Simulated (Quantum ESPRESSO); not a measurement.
# SrO (Fm-3m): converging a phonon run, part 6 of 7

Which settings are enough for the phonons of SrO (Fm-3m)?

Quantum ESPRESSO 7.5; DFT LDA, scalar-relativistic, plane waves, GBRV ultrasoft pseudopotentials.

So far. Step 28 (The series together: k divisions): The modes lie up to 300.5 cm⁻¹ from the reference run of the series, and 0.01 cm⁻¹ in the run next to it. Step 39 (The series together: ecutrho/ecutwfc): The modes lie up to 0.3 cm⁻¹ from the reference run of the series, and 0.08 cm⁻¹ in the run next to it. The relaxed cell has a = 5.066 Å (conventional setting).

The database entry behind the starting cell differs from later determinations by our own check (about 0.5 % short), so it need not match the best structure at ambient conditions.

**45. Response at one wavevector, conv_thr 1e-08 Ry**

It starts from a fresh copy of the ground state of step 44.

ph.in reads:

```
phonons
&inputph
   prefix = 'x'
   outdir = './tmp'
   fildyn = 's.dyn'
   tr2_ph = 1.0d-18
/
-1.000000000428 0.000000000000 0.000000000000
```

The run is started by

```bash
> OMP_NUM_THREADS=1 mpirun -n 4 ph.x -nk 4 -in ph.in > ph.out
```

The program printed:

```text
[banners, grids, parts of the stress and lines that vanish by symmetry left out]
[banner, memory and clock lines left out]
Program PHONON v.7.5

[...]
Exchange-correlation= PZ
                           (   1   1   0   0   0   0   0)
[...]
kinetic-energy cutoff     =      45.0000  Ry
     charge density cutoff     =     270.0000  Ry
     Exchange-correlation= PZ
                           (   1   1   0   0   0   0   0)
[...]
48 Sym. Ops., with inversion, found
[...]
number of k points=   118
[...]
End of band structure calculation
[...]
highest occupied, lowest unoccupied level (ev):     8.1431   11.2712
[...]
kinetic-energy cut-off    =      45.0000  Ry
     charge density cut-off    =     270.0000  Ry
     convergence threshold     =      1.0E-18
[...]
Exchange-correlation= PZ
                           (   1   1   0   0   0   0   0)
[...]
End of self-consistent calculation
     Convergence has been achieved
     Representation #   2 mode #   2
[...]
End of self-consistent calculation
     Convergence has been achieved
     Representation #   3 modes #   3   4
[...]
End of self-consistent calculation
     Convergence has been achieved
     Representation #   4 modes #   5   6
[...]
End of self-consistent calculation
     Convergence has been achieved
[...]
q = (   -1.000000000   0.000000000   0.000000000 )
[...]
freq (    1) =       3.787638 [THz] =     126.342004 [cm-1]
     freq (    2) =       3.787638 [THz] =     126.342004 [cm-1]
     freq (    3) =       5.941377 [THz] =     198.182997 [cm-1]
     freq (    4) =       7.410354 [THz] =     247.182818 [cm-1]
     freq (    5) =       7.410354 [THz] =     247.182818 [cm-1]
     freq (    6) =       9.423550 [THz] =     314.335805 [cm-1]
[...]
Mode symmetry, D_4h(4/mmm) point group:
     freq (   1-   2) =        126.3  [cm-1]   --> E_u  X_5' M_5'
     freq (   3-   3) =        198.2  [cm-1]   --> A_2u X_4' M_4'
     freq (   4-   5) =        247.2  [cm-1]   --> E_u  X_5' M_5'
     freq (   6-   6) =        314.3  [cm-1]   --> A_2u X_4' M_4'
```

Wall time 42 s (4 MPI ranks of Arm Neoverse V2, shared host).

**46. Self-consistent run for the response, conv_thr 1e-10 Ry**

scf.in reads:

```
&control
   calculation = 'scf'
   prefix = 'x'
   outdir = './tmp'
   pseudo_dir = './pseudo'
   tprnfor = .true.
   tstress = .true.
/
&system
   ibrav = 2
   celldm(1) = 9.57258288
   nat = 2
   ntyp = 2
   ecutwfc = 45.0
   ecutrho = 270.0
   occupations = 'fixed'
   nbnd = 10
/
&electrons
   conv_thr = 1.0d-10
   mixing_beta = 0.7
   electron_maxstep = 100
/
ATOMIC_SPECIES
 Sr     87.6200  Sr.upf
 O      15.9990  O.upf
ATOMIC_POSITIONS crystal
 Sr     0.500000000   0.500000000   0.500000000
 O      0.000000000   0.000000000   0.000000000
K_POINTS automatic
 8 8 8 0 0 0
```

The run is started by

```bash
> OMP_NUM_THREADS=1 mpirun -n 4 pw.x -nk 4 -in scf.in > scf.out
```

The program printed:

```text
[banners, grids, parts of the stress and lines that vanish by symmetry left out]
[banner, memory and clock lines left out]
Program PWSCF v.7.5

[...]
kinetic-energy cutoff     =      45.0000  Ry
     charge density cutoff     =     270.0000  Ry
     scf convergence threshold =      1.0E-10
[...]
Exchange-correlation= SLA  PZ   NOGX NOGC
                           (   1   1   0   0   0   0   0)
[...]
48 Sym. Ops., with inversion, found
[...]
number of k points=    29
[...]
End of self-consistent calculation
[...]
highest occupied, lowest unoccupied level (ev):     8.1424   11.2713
!    total energy              =    -102.77510117 Ry
[...]
convergence has been achieved in  19 iterations
[...]
atom    1 type  1   force =     0.00000000    0.00000000    0.00000000
     atom    2 type  2   force =    -0.00000000   -0.00000000   -0.00000000
     Total force =     0.000000     Total SCF correction =     0.000000
[...]
total   stress  (Ry/bohr**3)                   (kbar)     P=        0.21
[...]
XML data file, charge density, pseudopotentials, collected wavefunctions
```

Wall time 3.8 s (4 MPI ranks); 15 s of CPU time.

**47. Response at one wavevector, conv_thr 1e-10 Ry**

It starts from a fresh copy of the ground state of step 46.

ph.in is that of step 45.

The run is started by

```bash
> OMP_NUM_THREADS=1 mpirun -n 4 ph.x -nk 4 -in ph.in > ph.out
```

The program printed:

```text
[banners, grids, parts of the stress and lines that vanish by symmetry left out]
[banner, memory and clock lines left out]
Program PHONON v.7.5

[...]
Exchange-correlation= PZ
                           (   1   1   0   0   0   0   0)
[...]
kinetic-energy cutoff     =      45.0000  Ry
     charge density cutoff     =     270.0000  Ry
     Exchange-correlation= PZ
                           (   1   1   0   0   0   0   0)
[...]
48 Sym. Ops., with inversion, found
[...]
number of k points=   118
[...]
End of band structure calculation
[...]
highest occupied, lowest unoccupied level (ev):     8.1425   11.2713
[...]
kinetic-energy cut-off    =      45.0000  Ry
     charge density cut-off    =     270.0000  Ry
     convergence threshold     =      1.0E-18
[...]
Exchange-correlation= PZ
                           (   1   1   0   0   0   0   0)
[...]
End of self-consistent calculation
     Convergence has been achieved
     Representation #   2 mode #   2
[...]
End of self-consistent calculation
     Convergence has been achieved
     Representation #   3 modes #   3   4
[...]
End of self-consistent calculation
     Convergence has been achieved
     Representation #   4 modes #   5   6
[...]
End of self-consistent calculation
     Convergence has been achieved
[...]
q = (   -1.000000000   0.000000000   0.000000000 )
[...]
freq (    1) =       3.778930 [THz] =     126.051552 [cm-1]
     freq (    2) =       3.778930 [THz] =     126.051552 [cm-1]
     freq (    3) =       5.941147 [THz] =     198.175336 [cm-1]
     freq (    4) =       7.335655 [THz] =     244.691099 [cm-1]
     freq (    5) =       7.335655 [THz] =     244.691099 [cm-1]
     freq (    6) =       9.361458 [THz] =     312.264619 [cm-1]
[...]
Mode symmetry, D_4h(4/mmm) point group:
     freq (   1-   2) =        126.1  [cm-1]   --> E_u  X_5' M_5'
     freq (   3-   3) =        198.2  [cm-1]   --> A_2u X_4' M_4'
     freq (   4-   5) =        244.7  [cm-1]   --> E_u  X_5' M_5'
     freq (   6-   6) =        312.3  [cm-1]   --> A_2u X_4' M_4'
```

It took 41 s on 4 MPI ranks; 2.7 min of CPU time.

The highest mode lies at 312.3 cm⁻¹, -2.1 from the run before, and the lowest at 126.0 cm⁻¹; 33 response iterations.

**48. Ground state, conv_thr 1e-12 Ry**

scf.in: that of step 46 with these lines changed.

```diff
@@ -19,3 +19,3 @@
 &electrons
-   conv_thr = 1.0d-10
+   conv_thr = 1.0d-12
    mixing_beta = 0.7
```

The run is started by

```bash
> OMP_NUM_THREADS=1 mpirun -n 4 pw.x -nk 4 -in scf.in > scf.out
```

The program printed:

```text
[banners, grids, parts of the stress and lines that vanish by symmetry left out]
[banner, memory and clock lines left out]
Program PWSCF v.7.5

[...]
kinetic-energy cutoff     =      45.0000  Ry
     charge density cutoff     =     270.0000  Ry
     scf convergence threshold =      1.0E-12
[...]
Exchange-correlation= SLA  PZ   NOGX NOGC
                           (   1   1   0   0   0   0   0)
[...]
48 Sym. Ops., with inversion, found
[...]
number of k points=    29
[...]
End of self-consistent calculation
[...]
highest occupied, lowest unoccupied level (ev):     8.1424   11.2713
!    total energy              =    -102.77510117 Ry
[...]
convergence has been achieved in  25 iterations
[...]
atom    1 type  1   force =     0.00000000    0.00000000   -0.00000000
     atom    2 type  2   force =     0.00000000    0.00000000    0.00000000
     Total force =     0.000000     Total SCF correction =     0.000000
[...]
total   stress  (Ry/bohr**3)                   (kbar)     P=        0.19
[...]
XML data file, charge density, pseudopotentials, collected wavefunctions
```

It took 4.7 s on 4 MPI ranks; 18 s of CPU time.

**49. Response at one wavevector, conv_thr 1e-12 Ry**

It starts from a fresh copy of the ground state of step 48.

ph.in is that of step 47.

The run is started by

```bash
> OMP_NUM_THREADS=1 mpirun -n 4 ph.x -nk 4 -in ph.in > ph.out
```

The program printed:

```text
[banners, grids, parts of the stress and lines that vanish by symmetry left out]
[banner, memory and clock lines left out]
Program PHONON v.7.5

[...]
Exchange-correlation= PZ
                           (   1   1   0   0   0   0   0)
[...]
kinetic-energy cutoff     =      45.0000  Ry
     charge density cutoff     =     270.0000  Ry
     Exchange-correlation= PZ
                           (   1   1   0   0   0   0   0)
[...]
48 Sym. Ops., with inversion, found
[...]
number of k points=   118
[...]
End of band structure calculation
[...]
highest occupied, lowest unoccupied level (ev):     8.1424   11.2713
[...]
kinetic-energy cut-off    =      45.0000  Ry
     charge density cut-off    =     270.0000  Ry
     convergence threshold     =      1.0E-18
[...]
Exchange-correlation= PZ
                           (   1   1   0   0   0   0   0)
[...]
End of self-consistent calculation
     Convergence has been achieved
     Representation #   2 mode #   2
[...]
End of self-consistent calculation
     Convergence has been achieved
     Representation #   3 modes #   3   4
[...]
End of self-consistent calculation
     Convergence has been achieved
     Representation #   4 modes #   5   6
[...]
End of self-consistent calculation
     Convergence has been achieved
[...]
q = (   -1.000000000   0.000000000   0.000000000 )
[...]
freq (    1) =       3.777489 [THz] =     126.003465 [cm-1]
     freq (    2) =       3.777489 [THz] =     126.003465 [cm-1]
     freq (    3) =       5.941103 [THz] =     198.173861 [cm-1]
     freq (    4) =       7.323754 [THz] =     244.294136 [cm-1]
     freq (    5) =       7.323754 [THz] =     244.294136 [cm-1]
     freq (    6) =       9.351569 [THz] =     311.934774 [cm-1]
[...]
Mode symmetry, D_4h(4/mmm) point group:
     freq (   1-   2) =        126.0  [cm-1]   --> E_u  X_5' M_5'
     freq (   3-   3) =        198.2  [cm-1]   --> A_2u X_4' M_4'
     freq (   4-   5) =        244.3  [cm-1]   --> E_u  X_5' M_5'
     freq (   6-   6) =        311.9  [cm-1]   --> A_2u X_4' M_4'
```

The job ended after 42 s (4 MPI ranks).

The highest mode lies at 311.9 cm⁻¹, -0.3 from the run before, and the lowest at 126.0 cm⁻¹; 33 response iterations.

**50. The series together: conv_thr**

No sum rule. Series, by row:

| conv_thr (Ry) | mode 1 (cm⁻¹) | mode 2 (cm⁻¹) | mode 3 (cm⁻¹) | mode 4 (cm⁻¹) | mode 5 (cm⁻¹) | mode 6 (cm⁻¹) | pressure (GPa) | CPU time (s) |
| --- | --- | --- | --- | --- | --- | --- | --- | --- |
| 1.00e-4 | -137 | -137 | 146.3 | 152.5 | 152.5 | 209.7 | -0.76 | 177.1 |
| 1.00e-6 | 126.7 | 126.7 | 198.2 | 251.1 | 251.1 | 317.6 | 0.05 | 175.7 |
| 1.00e-8 | 126.3 | 126.3 | 198.2 | 247.2 | 247.2 | 314.3 | 0.03 | 179.2 |
| 1.00e-10 | 126 | 126 | 198.2 | 244.7 | 244.7 | 312.3 | 0.02 | 179.5 |
| 1.00e-12 | 126 | 126 | 198.2 | 244.3 | 244.3 | 311.9 | 0.02 | 185.4 |

Shifts of the modes along the series. The frequency less that of the tightest run by log10 conv_thr:

| log10 conv_thr | mode 1 (cm⁻¹) | mode 3 (cm⁻¹) | mode 4 (cm⁻¹) | mode 6 (cm⁻¹) |
| --- | --- | --- | --- | --- |
| -12.00 | 0 | 0 | 0 | 0 |
| -10.00 | 0.05 | 0.01 | 0.4 | 0.33 |
| -8.00 | 0.34 | 0.01 | 2.89 | 2.41 |
| -6.00 | 0.72 | 0 | 6.76 | 5.62 |
| -4.00 | -263 | -51.8 | -91.8 | -102 |

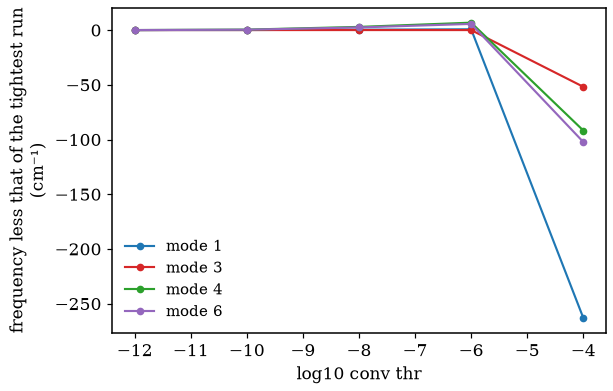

Frequency less that of the tightest run against log10 conv_thr.

The modes lie up to 263.0 cm⁻¹ from the reference run of the series, and 0.40 cm⁻¹ in the run next to it.

**51. Response at one wavevector, tr2_ph 1e-08**

tr2_ph bounds the squared change of the induced potential; errors in the frequencies go with its root.

It starts from a fresh copy of the ground state of step 48.

ph.in: that of step 49 with these lines changed.

```diff
@@ -5,3 +5,3 @@
    fildyn = 's.dyn'
-   tr2_ph = 1.0d-18
+   tr2_ph = 1.0d-08
 /
```

The program printed:

```text
[banners, grids, parts of the stress and lines that vanish by symmetry left out]
[banner, memory and clock lines left out]
Program PHONON v.7.5

[...]
Exchange-correlation= PZ
                           (   1   1   0   0   0   0   0)
[...]
kinetic-energy cutoff     =      45.0000  Ry
     charge density cutoff     =     270.0000  Ry
     Exchange-correlation= PZ
                           (   1   1   0   0   0   0   0)
[...]
48 Sym. Ops., with inversion, found
[...]
number of k points=   118
[...]
End of band structure calculation
[...]
highest occupied, lowest unoccupied level (ev):     8.1424   11.2713
[...]
kinetic-energy cut-off    =      45.0000  Ry
     charge density cut-off    =     270.0000  Ry
     convergence threshold     =      1.0E-08
[...]
Exchange-correlation= PZ
                           (   1   1   0   0   0   0   0)
[...]
End of self-consistent calculation
     Convergence has been achieved
     Representation #   2 mode #   2
[...]
End of self-consistent calculation
     Convergence has been achieved
     Representation #   3 modes #   3   4
[...]
End of self-consistent calculation
     Convergence has been achieved
     Representation #   4 modes #   5   6
[...]
End of self-consistent calculation
     Convergence has been achieved
[...]
q = (   -1.000000000   0.000000000   0.000000000 )
[...]
freq (    1) =     -11.049995 [THz] =    -368.588146 [cm-1]
     freq (    2) =     -11.049995 [THz] =    -368.588146 [cm-1]
     freq (    3) =      -8.454554 [THz] =    -282.013557 [cm-1]
     freq (    4) =       3.316126 [THz] =     110.614046 [cm-1]
     freq (    5) =       3.316126 [THz] =     110.614046 [cm-1]
     freq (    6) =      10.401872 [THz] =     346.969104 [cm-1]
[...]
Mode symmetry, D_4h(4/mmm) point group:
     freq (   1-   2) =       -368.6  [cm-1]   --> E_u  X_5' M_5'
     freq (   3-   3) =       -282.0  [cm-1]   --> A_2u X_4' M_4'
     freq (   4-   5) =        110.6  [cm-1]   --> E_u  X_5' M_5'
     freq (   6-   6) =        347.0  [cm-1]   --> A_2u X_4' M_4'
```

Elapsed: 18 s, on 4 MPI ranks; 70 s of CPU time.

**52. Response at one wavevector, tr2_ph 1e-10**

It starts from a fresh copy of the ground state of step 48.

ph.in: that of step 51 with these lines changed.

```diff
@@ -5,3 +5,3 @@
    fildyn = 's.dyn'
-   tr2_ph = 1.0d-08
+   tr2_ph = 1.0d-10
 /
```

The program printed:

```text
[banners, grids, parts of the stress and lines that vanish by symmetry left out]
[banner, memory and clock lines left out]
Program PHONON v.7.5

[...]
Exchange-correlation= PZ
                           (   1   1   0   0   0   0   0)
[...]
kinetic-energy cutoff     =      45.0000  Ry
     charge density cutoff     =     270.0000  Ry
     Exchange-correlation= PZ
                           (   1   1   0   0   0   0   0)
[...]
48 Sym. Ops., with inversion, found
[...]
number of k points=   118
[...]
End of band structure calculation
[...]
highest occupied, lowest unoccupied level (ev):     8.1424   11.2713
[...]
kinetic-energy cut-off    =      45.0000  Ry
     charge density cut-off    =     270.0000  Ry
     convergence threshold     =      1.0E-10
[...]
Exchange-correlation= PZ
                           (   1   1   0   0   0   0   0)
[...]
End of self-consistent calculation
     Convergence has been achieved
     Representation #   2 mode #   2
[...]
End of self-consistent calculation
     Convergence has been achieved
     Representation #   3 modes #   3   4
[...]
End of self-consistent calculation
     Convergence has been achieved
     Representation #   4 modes #   5   6
[...]
End of self-consistent calculation
     Convergence has been achieved
[...]
q = (   -1.000000000   0.000000000   0.000000000 )
[...]
freq (    1) =       3.137999 [THz] =     104.672380 [cm-1]
     freq (    2) =       3.137999 [THz] =     104.672380 [cm-1]
     freq (    3) =       6.028309 [THz] =     201.082755 [cm-1]
     freq (    4) =       7.585544 [THz] =     253.026508 [cm-1]
     freq (    5) =       7.585544 [THz] =     253.026508 [cm-1]
     freq (    6) =       9.303365 [THz] =     310.326839 [cm-1]
[...]
Mode symmetry, D_4h(4/mmm) point group:
     freq (   1-   2) =        104.7  [cm-1]   --> E_u  X_5' M_5'
     freq (   3-   3) =        201.1  [cm-1]   --> A_2u X_4' M_4'
     freq (   4-   5) =        253.0  [cm-1]   --> E_u  X_5' M_5'
     freq (   6-   6) =        310.3  [cm-1]   --> A_2u X_4' M_4'
```

Wall time 23 s (4 MPI ranks); 92 s of CPU time.

**53. Response at one wavevector, tr2_ph 1e-12**

It starts from a fresh copy of the ground state of step 48.

ph.in: that of step 52 with these lines changed.

```diff
@@ -5,3 +5,3 @@
    fildyn = 's.dyn'
-   tr2_ph = 1.0d-10
+   tr2_ph = 1.0d-12
 /
```

The program printed:

```text
[banners, grids, parts of the stress and lines that vanish by symmetry left out]
[banner, memory and clock lines left out]
Program PHONON v.7.5

[...]
Exchange-correlation= PZ
                           (   1   1   0   0   0   0   0)
[...]
kinetic-energy cutoff     =      45.0000  Ry
     charge density cutoff     =     270.0000  Ry
     Exchange-correlation= PZ
                           (   1   1   0   0   0   0   0)
[...]
48 Sym. Ops., with inversion, found
[...]
number of k points=   118
[...]
End of band structure calculation
[...]
highest occupied, lowest unoccupied level (ev):     8.1424   11.2713
[...]
kinetic-energy cut-off    =      45.0000  Ry
     charge density cut-off    =     270.0000  Ry
     convergence threshold     =      1.0E-12
[...]
Exchange-correlation= PZ
                           (   1   1   0   0   0   0   0)
[...]
End of self-consistent calculation
     Convergence has been achieved
     Representation #   2 mode #   2
[...]
End of self-consistent calculation
     Convergence has been achieved
     Representation #   3 modes #   3   4
[...]
End of self-consistent calculation
     Convergence has been achieved
     Representation #   4 modes #   5   6
[...]
End of self-consistent calculation
     Convergence has been achieved
[...]
q = (   -1.000000000   0.000000000   0.000000000 )
[...]
freq (    1) =       3.799522 [THz] =     126.738426 [cm-1]
     freq (    2) =       3.799522 [THz] =     126.738426 [cm-1]
     freq (    3) =       5.944783 [THz] =     198.296620 [cm-1]
     freq (    4) =       7.302010 [THz] =     243.568835 [cm-1]
     freq (    5) =       7.302010 [THz] =     243.568835 [cm-1]
     freq (    6) =       9.310121 [THz] =     310.552208 [cm-1]
[...]
Mode symmetry, D_4h(4/mmm) point group:
     freq (   1-   2) =        126.7  [cm-1]   --> E_u  X_5' M_5'
     freq (   3-   3) =        198.3  [cm-1]   --> A_2u X_4' M_4'
     freq (   4-   5) =        243.6  [cm-1]   --> E_u  X_5' M_5'
     freq (   6-   6) =        310.6  [cm-1]   --> A_2u X_4' M_4'
```

Elapsed: 27 s, on 4 MPI ranks; 1.8 min of CPU time.

**54. Response at one wavevector, tr2_ph 1e-14**

It starts from a fresh copy of the ground state of step 48.

ph.in: that of step 53 with these lines changed.

```diff
@@ -5,3 +5,3 @@
    fildyn = 's.dyn'
-   tr2_ph = 1.0d-12
+   tr2_ph = 1.0d-14
 /
```

The program printed:

```text
[banners, grids, parts of the stress and lines that vanish by symmetry left out]
[banner, memory and clock lines left out]
Program PHONON v.7.5

[...]
Exchange-correlation= PZ
                           (   1   1   0   0   0   0   0)
[...]
kinetic-energy cutoff     =      45.0000  Ry
     charge density cutoff     =     270.0000  Ry
     Exchange-correlation= PZ
                           (   1   1   0   0   0   0   0)
[...]
48 Sym. Ops., with inversion, found
[...]
number of k points=   118
[...]
End of band structure calculation
[...]
highest occupied, lowest unoccupied level (ev):     8.1424   11.2713
[...]
kinetic-energy cut-off    =      45.0000  Ry
     charge density cut-off    =     270.0000  Ry
     convergence threshold     =      1.0E-14
[...]
Exchange-correlation= PZ
                           (   1   1   0   0   0   0   0)
[...]
End of self-consistent calculation
     Convergence has been achieved
     Representation #   2 mode #   2
[...]
End of self-consistent calculation
     Convergence has been achieved
     Representation #   3 modes #   3   4
[...]
End of self-consistent calculation
     Convergence has been achieved
     Representation #   4 modes #   5   6
[...]
End of self-consistent calculation
     Convergence has been achieved
[...]
q = (   -1.000000000   0.000000000   0.000000000 )
[...]
freq (    1) =       3.777097 [THz] =     125.990392 [cm-1]
     freq (    2) =       3.777097 [THz] =     125.990392 [cm-1]
     freq (    3) =       5.940332 [THz] =     198.148139 [cm-1]
     freq (    4) =       7.322884 [THz] =     244.265122 [cm-1]
     freq (    5) =       7.322884 [THz] =     244.265122 [cm-1]
     freq (    6) =       9.348819 [THz] =     311.843026 [cm-1]
[...]
Mode symmetry, D_4h(4/mmm) point group:
     freq (   1-   2) =        126.0  [cm-1]   --> E_u  X_5' M_5'
     freq (   3-   3) =        198.1  [cm-1]   --> A_2u X_4' M_4'
     freq (   4-   5) =        244.3  [cm-1]   --> E_u  X_5' M_5'
     freq (   6-   6) =        311.8  [cm-1]   --> A_2u X_4' M_4'
```

Run time: 32 s. Hardware: 4 MPI ranks; 2.1 min of CPU time.

(Part 6 of 7 ends here.)

[Host names and launcher messages were left out of these logs when they were recorded.]

[Logs are printed without paths, hosts, clocks, repeated set-up lines and the standing remarks that a program may print on its own settings, such as how far it seeks lower states.]

[Hosts, paths, dates, database ids (printed as entryN), source tags and the programs' standing remarks are cut or masked in the printed files.]
